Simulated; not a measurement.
# Foreign atoms in ZnS: formation energies and levels

Foreign atoms in ZnS (F4̄3m): Rb on a Zn site (Rb_Zn); Ge on a Zn site (Ge_Zn); Sr on a Zn site (Sr_Zn); C on a Zn site (C_Zn); Si on a Zn site (Si_Zn); In on a Zn site (In_Zn). All were run with r²SCAN. Each line is the lowest formation energy of one defect, its slope the charge, its dots the transition levels. Chemical potentials are those of the pure elements.

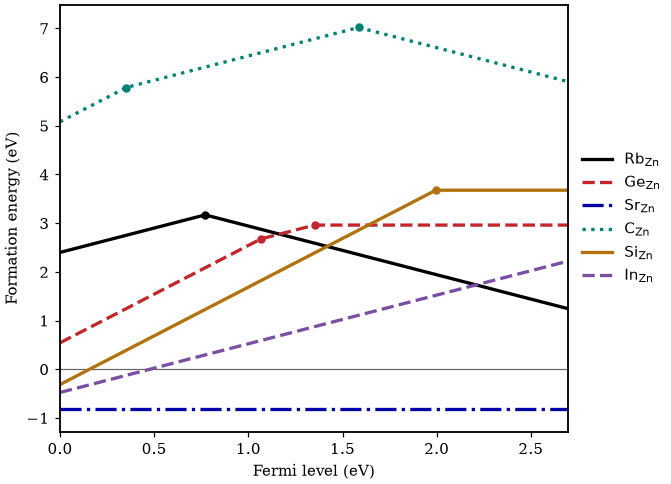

In_Zn is a donor for every position of the Fermi level in the gap. Ge_Zn is a donor with its level in the gap, 1.34 eV below the conduction edge. Rb_Zn and C_Zn can act either way, depending on the Fermi level.

```
defect  charge states  transition levels above the valence edge (eV)
 Rb_Zn       +1 to −1                                  +1/−1 at 0.77
 Ge_Zn        +2 to 0                 +2/+1 at 1.07 and +1/0 at 1.35
 Sr_Zn        0 to −1                             none, 0 throughout
  C_Zn       +2 to −1                +2/+1 at 0.35 and +1/−1 at 1.58
 Si_Zn        +2 to 0                                   +2/0 at 2.00
 In_Zn       +1 to −1                            none, +1 throughout
```

Charged states carry finite-size corrections of up to 0.89 eV. The gap is 2.70 eV in r²SCAN, as a rule still less than the measured one. Compounds of the foreign elements can set lower chemical potentials, which raises each defect's energy by an amount of its own and leaves its levels alone; so compare slopes and levels rather than heights.

Unless a measurement is named, the values are calculated.

Measured cost of this study's runs, whether or not they are used above, on shared hosts:

| run | level | formula | atoms | charge | k-mesh | cutoff | hardware | runs | wall time |
| --- | --- | --- | --- | --- | --- | --- | --- | --- | --- |
| relaxation of atoms | r2SCAN | RbZn26S27; SrZn26S27 | 54 | -1 to +1 | 1×1×1 | 500 eV | 4 threads of Arm Neoverse V1 | 3 | 4.7 to 12 min each |
| relaxation of atoms | r2SCAN, spin-polarised | RbZn26S27; SrZn26S27 | 54 | -1 to +1 | 1×1×1 | 500 eV | 4 threads of Arm Neoverse V1 | 4 | 9.9 to 27 min each |
| relaxation of atoms and bands | r2SCAN | ZnS | 2 | 0 | 3×3×3 | 500 eV | 4 threads of Arm Neoverse V1 | 2 | 2.8 to 2.9 s each |
| SCF, from a saved state | r2SCAN | RbZn26S27; SrZn26S27 | 54 | -1 to +1 | 2×2×2 | 500 eV | 4 threads of Arm Neoverse V1 | 5 | 3.3 to 3.6 min each |
| SCF, from a saved state | r2SCAN, spin-polarised | RbZn26S27 | 54 | 0 | 2×2×2 | 500 eV | 4 threads of Arm Neoverse V1 | 3 | 7.7 to 11 min each |
| SCF and fields at the nuclei, from a saved state | r2SCAN, spin-polarised | RbZn26S27; SrZn26S27 | 54 | -1 to +1 | 2×2×2 | 500 eV | 4 threads of Arm Neoverse V1 | 4 | 8.2 to 9.9 min each |
| SCF and bands | r2SCAN | ZnS | 2 | 0 | 6×6×6 | 500 eV | 4 threads of Arm Neoverse V1 | 2 | 2.6 to 2.8 s each |
| place-levels (post-processing) | r2SCAN | RbZn26S27; SrZn26S27 | 54 | 0 | – | – | 4 threads of Arm Neoverse V1 | 2 | 0.37 to 0.46 s each |
| relaxation of atoms | r2SCAN, spin-polarised | Zn26GeS27; Zn26CS27; Zn26InS27 | 54 | -1 to +2 | 1×1×1 | 500 eV | 4 threads of Arm Neoverse V2 | 6 | 5.9 to 26 min each |
| relaxation of atoms | r2SCAN | Zn26GeS27; Zn26CS27; Zn26InS27 | 54 | -1 to +2 | 1×1×1 | 500 eV | 4 threads of Arm Neoverse V2 | 6 | 2.5 to 4.8 min each |
| relaxation of atoms and bands | r2SCAN | ZnS | 2 | 0 | 3×3×3 | 500 eV | 4 threads of Arm Neoverse V2 | 3 | 2.3 to 2.8 s each |
| SCF and fields at the nuclei, from a saved state | r2SCAN, spin-polarised | Zn26GeS27; Zn26CS27; Zn26InS27 | 54 | -1 to +2 | 2×2×2 | 500 eV | 4 threads of Arm Neoverse V2 | 6 | 5.7 to 7 min each |
| SCF, from a saved state | r2SCAN | Zn26GeS27; Zn26CS27; Zn26InS27 | 54 | -1 to +2 | 2×2×2 | 500 eV | 4 threads of Arm Neoverse V2 | 13 | 2.4 to 3.6 min each |
| SCF and bands | r2SCAN | ZnS | 2 | 0 | 6×6×6 | 500 eV | 4 threads of Arm Neoverse V2 | 3 | 2.2 to 2.5 s each |
| place-levels (post-processing) | r2SCAN | Zn26GeS27; Zn26CS27; Zn26InS27 | 54 | 0 | – | – | 4 threads of Arm Neoverse V2 | 3 | 0.29 to 0.48 s each |
| relaxation of atoms | r2SCAN, spin-polarised | Zn26SiS27 | 54 | -1 to +1 | 1×1×1 | 500 eV | 4 threads of Intel Xeon Platinum 8259CL at 2.50GHz (Skylake/Cascade Lake) | 2 | 11 to 14 min each |
| relaxation of atoms | r2SCAN | Zn26SiS27 | 54 | 0 to +2 | 1×1×1 | 500 eV | 4 threads of Intel Xeon Platinum 8259CL at 2.50GHz (Skylake/Cascade Lake) | 2 | 2.9 to 4.3 min each |
| relaxation of atoms and bands | r2SCAN | ZnS | 2 | 0 | 3×3×3 | 500 eV | 4 threads of Intel Xeon Platinum 8259CL at 2.50GHz (Skylake/Cascade Lake) | 1 | 3.6 s |
| SCF and fields at the nuclei, from a saved state | r2SCAN, spin-polarised | Zn26SiS27 | 54 | -1 to +1 | 2×2×2 | 500 eV | 4 threads of Intel Xeon Platinum 8259CL at 2.50GHz (Skylake/Cascade Lake) | 2 | 6.4 to 9.1 min each |
| SCF, from a saved state | r2SCAN | Zn26SiS27 | 54 | 0 to +2 | 2×2×2 | 500 eV | 4 threads of Intel Xeon Platinum 8259CL at 2.50GHz (Skylake/Cascade Lake) | 5 | 3.1 to 4.7 min each |
| SCF and bands | r2SCAN | ZnS | 2 | 0 | 6×6×6 | 500 eV | 4 threads of Intel Xeon Platinum 8259CL at 2.50GHz (Skylake/Cascade Lake) | 1 | 4 s |
| place-levels (post-processing) | r2SCAN | Zn26SiS27 | 54 | 0 | – | – | 4 threads of Intel Xeon Platinum 8259CL at 2.50GHz (Skylake/Cascade Lake) | 1 | 0.97 s |
| SCF, from a saved state | r2SCAN, spin-polarised | Zn26InS27 | 54 | 0 | 2×2×2 | 500 eV | 4 threads of Arm Neoverse V2 | 2 | 6.9 to 7.7 min each |

Each time is that of one step. Some steps read the files of earlier runs, which need not all be listed here.
